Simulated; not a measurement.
# CH7AlGeO: a spread of methods and bases

How do the results and run time of CH7AlGeO respond when the settings are drawn wide?

Computed with an electronic-structure code, Gaussian basis. Level: the settings change from run to run.

## 1. The relaxed structure

The geometry comes from an earlier relaxation with PBE0-D4 in a triple-zeta def2 set; it is a stationary point, not always the lowest conformer.

SMILES `[OH][AlH][CH2][GeH3]`, 11 atoms, charge 0, spin multiplicity 1.

Atoms are counted from 1 here; the program's logs count them from 0.

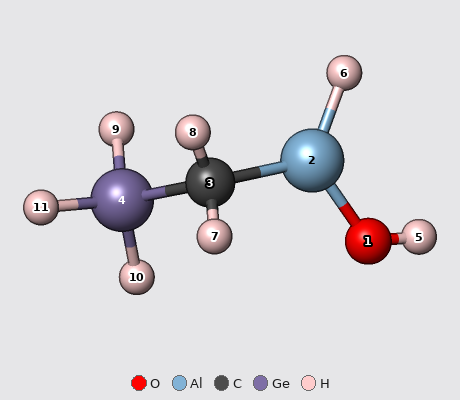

The geometry (oxygen red, aluminium light blue, carbon dark grey, germanium purple, hydrogen pink); atoms are numbered from 1 in the order of the file.

## 2. r2SCAN/def2-SVP

Set apart from the defaults: atoms shaken by 0.03 Å, D3(BJ) dispersion, high accuracy.

in.yaml reads:

```yaml
crystal:
  periodic: [false, false, false]
  atoms:
    - {symbol: O, position_ang: [0.451288, 2.333703, -1.048192]}
    - {symbol: Al, position_ang: [0.138207, 1.412969, 0.407123]}
    - {symbol: C, position_ang: [0.750749, -0.360974, 0.464075]}
    - {symbol: Ge, position_ang: [-0.575070, -1.653125, -0.179047]}
    - {symbol: H, position_ang: [0.217907, 3.217874, -1.172989]}
    - {symbol: H, position_ang: [-0.563791, 2.198321, 1.637414]}
    - {symbol: H, position_ang: [1.638915, -0.545656, -0.133447]}
    - {symbol: H, position_ang: [0.991661, -0.719204, 1.517431]}
    - {symbol: H, position_ang: [-1.956596, -1.437412, 0.440060]}
    - {symbol: H, position_ang: [-0.837882, -1.411839, -1.768568]}
    - {symbol: H, position_ang: [-0.130801, -3.107325, 0.007252]}
basis:
  gaussian: {orbitals: def2-SVP}
hamiltonian: {xc: {name: r2SCAN}, dispersion: d3bj}
accuracy: high
output: {forces: true}
```

Command:

```console
dft run in.yaml --threads 4 --pin off --events-out ev --progress --plain --max-ram 10444MiB
```

What it wrote, cut to the lines that bear on the results:

```text
Warning: the engine holds no damping parameters fitted to this dispersion correction and functional, so the run takes those fitted to r2scan beside the three-body term, which d3bj leaves out (hamiltonian.dispersion, under Limitations)
Functional definition: r2SCAN
  name "r2SCAN"
  cite "Furness, Kaplan, Ning, Perdew & Sun, J. Phys. Chem. Lett. 11, 8208 (2020) doi:10.1021/acs.jpclett.0c02405"
  cite "Furness, Kaplan, Ning, Perdew & Sun, J. Phys. Chem. Lett. 11, 9248 (2020) doi:10.1021/acs.jpclett.0c03077"
  parent r2scan
[...]
2503 factors; integrals over basis functions are off by at most 8.9e-9 eV
[...]
mean field -66300.20795413 eV, -2436.4877024193 hartree, gradient 8.4e-9 eV, S^2 0.000000; 0 other end points of the search recorded, 0 dependent functions left out
[...]
reference -66300.20795515 eV, -2436.4877024567 hartree; 33, 33 occupied and 80, 80 virtual orbitals, 2503 factors
Total energy: -66300.26750530 eV, -2436.4898908844 hartree
Atom 0 at     0.451288     2.333703    -1.048192 Å, force     0.428474    -2.890033     1.119106 eV/Å
Atom 1 at     0.138207     1.412969     0.407123 Å, force    -0.094586     1.901877    -0.499708 eV/Å
Atom 2 at     0.750749    -0.360974     0.464075 Å, force    -0.029948    -1.490181     1.303618 eV/Å
Atom 3 at    -0.575070    -1.653125    -0.179047 Å, force    -0.274037     0.248943    -1.618265 eV/Å
Atom 4 at     0.217907     3.217874    -1.172989 Å, force    -0.627399     2.254375    -0.302972 eV/Å
Atom 5 at    -0.563791     2.198321     1.637414 Å, force     0.088950    -0.267213    -0.282387 eV/Å
Atom 6 at     1.638915    -0.545656    -0.133447 Å, force     0.492012     0.021282    -0.379722 eV/Å
Atom 7 at     0.991661    -0.719204     1.517431 Å, force    -0.206427     0.481714    -0.840247 eV/Å
Atom 8 at    -1.956596    -1.437412     0.440060 Å, force    -0.105975     0.001932     0.272743 eV/Å
Atom 9 at    -0.837882    -1.411839    -1.768568 Å, force     0.297110    -0.196532     1.145967 eV/Å
Atom 10 at    -0.130801    -3.107325     0.007252 Å, force     0.031825    -0.066162     0.081868 eV/Å
Dipole moment:     0.074303     0.072209     0.155817 e Å
```

It took 8 s on 4 threads of Arm Neoverse V2, shared host.

Largest force 3.129 eV/Å, dipole 0.90 D.

## 3. B97M-V/STO-3G

in.yaml reads:

```yaml
crystal:
  periodic: [false, false, false]
  atoms:
    - {symbol: O, position_ang: [0.452947, 2.303777, -1.036035]}
    - {symbol: Al, position_ang: [0.170165, 1.456052, 0.408177]}
    - {symbol: C, position_ang: [0.732459, -0.395573, 0.452540]}
    - {symbol: Ge, position_ang: [-0.598562, -1.644784, -0.253670]}
    - {symbol: H, position_ang: [0.194363, 3.214210, -1.167040]}
    - {symbol: H, position_ang: [-0.549330, 2.190759, 1.616074]}
    - {symbol: H, position_ang: [1.643489, -0.531323, -0.138269]}
    - {symbol: H, position_ang: [0.946471, -0.701327, 1.481548]}
    - {symbol: H, position_ang: [-1.952085, -1.437516, 0.457690]}
    - {symbol: H, position_ang: [-0.808278, -1.403454, -1.759180]}
    - {symbol: H, position_ang: [-0.166239, -3.107921, -0.041137]}
basis:
  gaussian: {orbitals: STO-3G}
hamiltonian: {xc: {name: B97M-V}}
```

Same command.

What it wrote, cut to the lines that bear on the results:

```text
Functional definition: B97M-V
  name "B97M-V"
  cite "Mardirossian & Head-Gordon, J. Chem. Phys. 142, 074111 (2015) doi:10.1063/1.4907719"
  cite "Becke, J. Chem. Phys. 107, 8554 (1997) doi:10.1063/1.475007"
  cite "Vydrov & Van Voorhis, J. Chem. Phys. 133, 244103 (2010) doi:10.1063/1.3521275"
  # Of w^i u^j: cxij and so on, Table III.
[...]
  gx(w, u) = cx00 + cx01*u + cx02*u^2 + (cx10 + cx11*u)*w
  gss(w, u) = css00 + css02*u^2 + css10*w + (css32*w^3 + css42*w^4)*u^2
  gos(w, u) = cos00 + cos01*u + cos03*u^3 + cos10*w + cos32*w^3*u^2
[...]
      + integral(e_c_pw_mod_opposite_spin*gos(b97_w_opposite, b97_u_opposite)) + vv10(b, c)
513 factors; integrals over basis functions are off by at most 8.2e-5 eV
[...]
mean field -65536.73038530 eV, -2408.4304192683 hartree, gradient 1.6e-5 eV, S^2 0.000000; 0 other end points of the search recorded, 0 dependent functions left out
reference -65536.73042623 eV, -2408.4304207725 hartree; 33, 33 occupied and 11, 11 virtual orbitals, 513 factors
Total energy: -65536.73042623 eV, -2408.4304207725 hartree
```

It took 2.1 s on 4 threads of Arm Neoverse V2, shared host.

## 4. BHLYP/cc-pVDZ

Options: density fitting with def2-universal-jkfit, D4 dispersion.

Edit in.yaml of step 3 so:

```diff
@@ -15,3 +15,4 @@
 basis:
-  gaussian: {orbitals: STO-3G}
-hamiltonian: {xc: {name: B97M-V}}
+  gaussian: {orbitals: cc-pVDZ, fitting: {mean_field: def2-universal-jkfit}}
+hamiltonian: {xc: {name: BHLYP}, dispersion: d4}
+output: {forces: true}
```

Same command.

What it wrote, cut to the lines that bear on the results:

```text
Functional definition: BHLYP
  name "BHLYP"
  cite "Becke, J. Chem. Phys. 98, 1372 (1993) doi:10.1063/1.464304"
  cite "Becke, Phys. Rev. A 38, 3098 (1988) doi:10.1103/PhysRevA.38.3098"
  cite "Lee, Yang & Parr, Phys. Rev. B 37, 785 (1988) doi:10.1103/PhysRevB.37.785"
[...]
672 factors; integrals over basis functions are off by at most 3.8e-1 eV
[...]
mean field -66311.38518668 eV, -2436.8984581391 hartree, gradient 1.7e-5 eV, S^2 0.000000; 0 other end points of the search recorded, 0 dependent functions left out
[...]
reference -66311.38538916 eV, -2436.8984655803 hartree; 33, 33 occupied and 75, 75 virtual orbitals, 672 factors
Total energy: -66311.66436985 eV, -2436.9087179316 hartree
Atom 0 at     0.452947     2.303777    -1.036035 Å, force     0.029878     0.481469    -0.487495 eV/Å
Atom 1 at     0.170165     1.456052     0.408177 Å, force    -0.141946    -0.170861     0.586451 eV/Å
Atom 2 at     0.732459    -0.395573     0.452540 Å, force    -0.001593    -0.042457     0.002573 eV/Å
Atom 3 at    -0.598562    -1.644784    -0.253670 Å, force    -0.079252    -0.104768    -0.051622 eV/Å
Atom 4 at     0.194363     3.214210    -1.167040 Å, force     0.060858    -0.149193    -0.032356 eV/Å
Atom 5 at    -0.549330     2.190759     1.616074 Å, force     0.035097    -0.030694    -0.059781 eV/Å
Atom 6 at     1.643489    -0.531323    -0.138269 Å, force     0.046009     0.000001    -0.028349 eV/Å
Atom 7 at     0.946471    -0.701327     1.481548 Å, force     0.014288    -0.020916     0.049937 eV/Å
Atom 8 at    -1.952085    -1.437516     0.457690 Å, force     0.050027    -0.008257    -0.029556 eV/Å
Atom 9 at    -0.808278    -1.403454    -1.759180 Å, force     0.002593    -0.012473     0.059744 eV/Å
Atom 10 at    -0.166239    -3.107921    -0.041137 Å, force    -0.015960     0.058149    -0.009547 eV/Å
Dipole moment:     0.064609     0.183858     0.144392 e Å
```

It took 1.1 s on 4 threads of Arm Neoverse V2, shared host.

Largest force 0.686 eV/Å, dipole 1.16 D.

## 5. revPBE0/def2-mTZVPP

Set apart from the defaults: multiplicity 3, restricted open-shell orbitals, D4 dispersion.

Edit in.yaml of step 4 so:

```diff
@@ -15,4 +15,5 @@
 basis:
-  gaussian: {orbitals: cc-pVDZ, fitting: {mean_field: def2-universal-jkfit}}
-hamiltonian: {xc: {name: BHLYP}, dispersion: d4}
+  gaussian: {orbitals: def2-mTZVPP}
+magnetization: {spin_polarized: false, initial_magnetization: 2}
+hamiltonian: {xc: {name: revPBE0}, dispersion: d4}
 output: {forces: true}
```

Same command.

What it wrote, cut to the lines that bear on the results:

```text
Functional definition: revPBE0
  name "revPBE0"
  cite "Zhang & Yang, Phys. Rev. Lett. 80, 890 (1998) doi:10.1103/PhysRevLett.80.890"
  cite "Adamo & Barone, J. Chem. Phys. 110, 6158 (1999) doi:10.1063/1.478522"
  cite "Perdew, Burke & Ernzerhof, Phys. Rev. Lett. 77, 3865 (1996) doi:10.1103/PhysRevLett.77.3865"
[...]
1271 factors; integrals over basis functions are off by at most 1.3e-3 eV
[...]
mean field -66303.54556952 eV, -2436.6103575227 hartree, gradient 1.0e-5 eV, S^2 2.000000; 8 other end points of the search recorded, 0 dependent functions left out
[...]
reference -66303.54561846 eV, -2436.6103593212 hartree; 34, 32 occupied and 102, 104 virtual orbitals, 1271 factors
Total energy: -66304.02602488 eV, -2436.6280139314 hartree
Atom 0 at     0.452947     2.303777    -1.036035 Å, force    -0.106187     0.412135    -0.565637 eV/Å
Atom 1 at     0.170165     1.456052     0.408177 Å, force    -0.005227     1.210904    -0.163721 eV/Å
Atom 2 at     0.732459    -0.395573     0.452540 Å, force     0.738648    -2.640770     0.531237 eV/Å
Atom 3 at    -0.598562    -1.644784    -0.253670 Å, force    -1.340327     0.346258    -0.539850 eV/Å
Atom 4 at     0.194363     3.214210    -1.167040 Å, force     0.111749     0.021170    -0.214899 eV/Å
Atom 5 at    -0.549330     2.190759     1.616074 Å, force    -0.313132    -0.053264     0.565551 eV/Å
Atom 6 at     1.643489    -0.531323    -0.138269 Å, force     0.188682     0.628440     0.132888 eV/Å
Atom 7 at     0.946471    -0.701327     1.481548 Å, force     0.129289     0.336248     0.030557 eV/Å
Atom 8 at    -1.952085    -1.437516     0.457690 Å, force     0.180072    -0.039004     0.002203 eV/Å
Atom 9 at    -0.808278    -1.403454    -1.759180 Å, force     0.087128     0.017051     0.085920 eV/Å
Atom 10 at    -0.166239    -3.107921    -0.041137 Å, force     0.329304    -0.239167     0.135751 eV/Å
Dipole moment:    -0.026632    -0.385154     0.168454 e Å
```

Wall time 11 s (4 threads of Arm Neoverse V2, shared host).

Largest force 2.793 eV/Å, dipole 2.02 D.

## 6. RPA/ANO-RCC-VTZP

Options: unrestricted orbitals, atoms shaken by 0.15 Å.

in.yaml reads:

```yaml
crystal:
  periodic: [false, false, false]
  atoms:
    - {symbol: O, position_ang: [0.346652, 2.119979, -0.910422]}
    - {symbol: Al, position_ang: [-0.062501, 1.458052, 0.189057]}
    - {symbol: C, position_ang: [0.849706, -0.392418, 0.710421]}
    - {symbol: Ge, position_ang: [-0.699779, -1.624365, -0.355742]}
    - {symbol: H, position_ang: [0.209608, 3.160138, -1.215464]}
    - {symbol: H, position_ang: [-0.603286, 2.342487, 1.482558]}
    - {symbol: H, position_ang: [1.824065, -0.491273, -0.288625]}
    - {symbol: H, position_ang: [1.071124, -0.851339, 1.496158]}
    - {symbol: H, position_ang: [-2.032039, -1.562642, 0.387508]}
    - {symbol: H, position_ang: [-0.920068, -1.630907, -1.851856]}
    - {symbol: H, position_ang: [-0.218421, -3.235225, -0.132771]}
basis:
  gaussian: {orbitals: ANO-RCC-VTZP}
magnetization: {spin_polarized: true, initial_magnetization: 0}
hamiltonian: {xc: {name: HF}}
correlation: {method: rpa}
```

Same command.

What it wrote:

```text
Functional definition: HF
  name "HF"
  cite "Fock, Z. Phys. 61, 126 (1930) doi:10.1007/BF01340294"
  parent pbe
  exchange = exact_x
  correlation = 0
1428 factors; integrals over basis functions are off by at most 1.2e-3 eV
mean field evaluation 1: about -66831.1158 eV, gradient 3.6e1 eV
mean field evaluation 2: about -66831.1880 eV, gradient 3.6e1 eV
mean field evaluation 4: about -66836.5254 eV, gradient 2.8e0 eV
mean field evaluation 8: about -66836.5971 eV, gradient 1.0e-3 eV
mean field -66836.59709742 eV, -2456.1996398576 hartree, gradient 9.6e-6 eV, S^2 0.000000; 0 other end points of the search recorded, 0 dependent functions left out
16 core orbitals not correlated: weight in the atoms' cores, before any rotation towards them, 0.999 or more for the frozen orbitals, at most 0.001 for the correlated occupied ones
reference -66836.59709742 eV, -2456.1996398576 hartree; 17, 17 occupied and 202, 202 virtual orbitals, 1428 factors
Total energy: -66868.05234665 eV, -2457.3555989455 hartree
Relativity: scalar
```

Wall time 11 s (4 threads of Arm Neoverse V2, shared host); peak memory 0.86 GiB.

⟨S²⟩ 0.000.

(Continued in part 2 of 2.)
